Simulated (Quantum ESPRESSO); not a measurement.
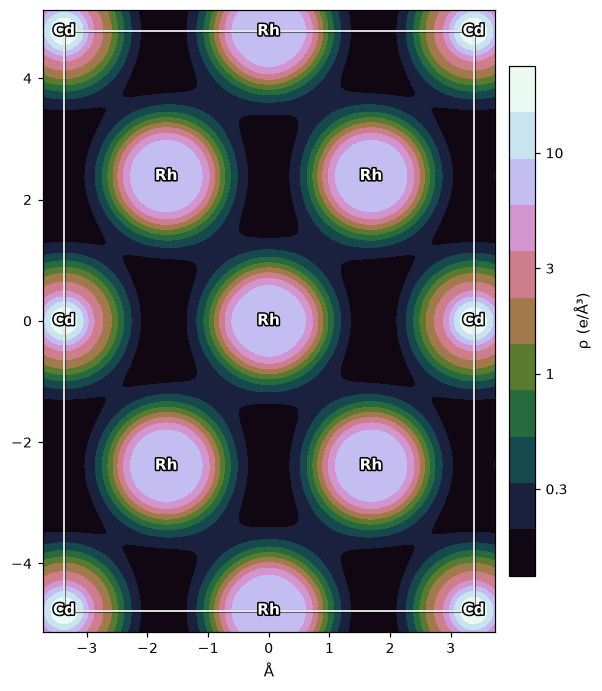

CdRh3. Valence pseudo-density on the (110) plane of the conventional cell.

Space group Fm-3m; a generated structure, not necessarily the stable one; computed pressure about −22 GPa in this cell.

These are results of Kohn-Sham DFT of a periodic cell, PBE, SSSP 1.3 efficiency PBE in Quantum ESPRESSO, not measurements.

Interpret the plot.

Answer. Atoms in the plane: Cd and Rh. Cd–Rh (2.92 Å): ρ is about 0.2 e/Å³ halfway. Rh–Rh (2.92 Å): ρ at the midpoint is about 0.24 e/Å³. Between the atoms the lowest density in this plane is 0.12 e/Å³.

The PBE single point behind this (4 atoms in its input) took 91 s of wall time on one thread of Intel Xeon Platinum 8488C (Sapphire Rapids). The host was shared, so the time is rough. Quantum ESPRESSO was version 7.5.
